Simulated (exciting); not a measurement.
# X-ray absorption near the O K edge of Bi₂O₃ from the Bethe–Salpeter equation

Bi₂O₃ (space group P1, No. 1), a = 3.741 Å, b = 3.988 Å, c = 7.287 Å, α = 105.9°, β = 90.2° and γ = 116.4°. The absorbing O atom has three Bi at 2.28 to 2.41 Å as nearest neighbours. The O K edge comes from the Bethe–Salpeter equation on LDA bands in exciting, an all-electron program, with 32 empty bands on 5 × 4 × 2 k-points and a Lorentzian half width of 0.45 eV. One curve leaves out the interaction between the excited electron and the core hole.

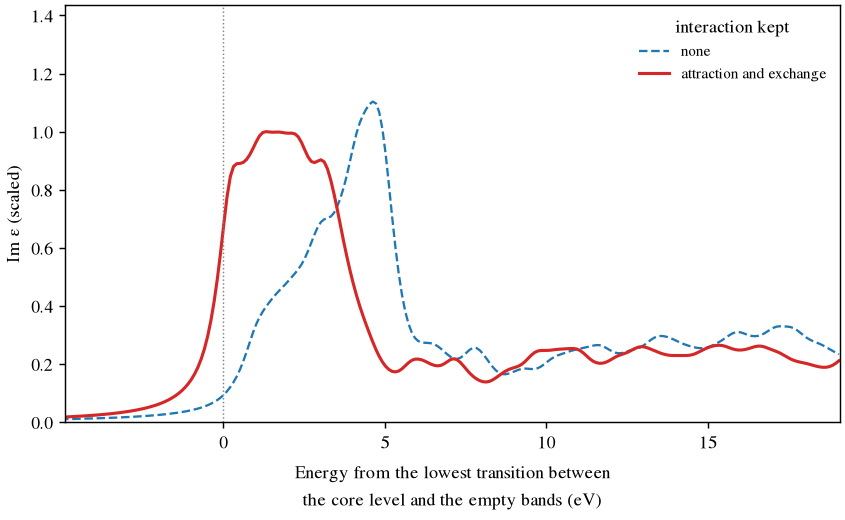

In the range drawn the curve without any interaction is highest at 4.6 eV, the one with the full interaction at 1.4 eV. Of the absorption drawn, the part below 3 eV rises from 18 to 44 %: the attraction between the electron and the hole moves weight down. The first bright line lies 0.2 eV below the plot's zero, too little on such a mesh to tell whether the core hole binds the electron. On 40 k-points such energies aren't converged. With 40 k-points the small features at higher energy aren't all real. The crystal has three inequivalent O sites; this is one of them. The run says nothing on whether this crystal structure is the stable one.

Unless a measurement is named, the values are calculated.

Measured cost of the runs behind these results (exciting, LDA, LAPW, Bi2O3, 5 atoms), on shared hosts:

| run | k-mesh | empty bands | hardware | wall time |
| --- | --- | --- | --- | --- |
| SCF | 5×5×2 | – | 4 MPI ranks of Arm Neoverse N1 | 5.7 min |
| core-level BSE, from stored matrix elements | 5×4×2 | 32 | 4 MPI ranks of Arm Neoverse N1 | 15 min |
| independent-particle core spectrum, from stored matrix elements | 5×4×2 | 32 | 4 threads of Arm Neoverse N1 | 3 s |

Each time is that of one step. Some steps read the files of earlier runs, which need not all be listed here.
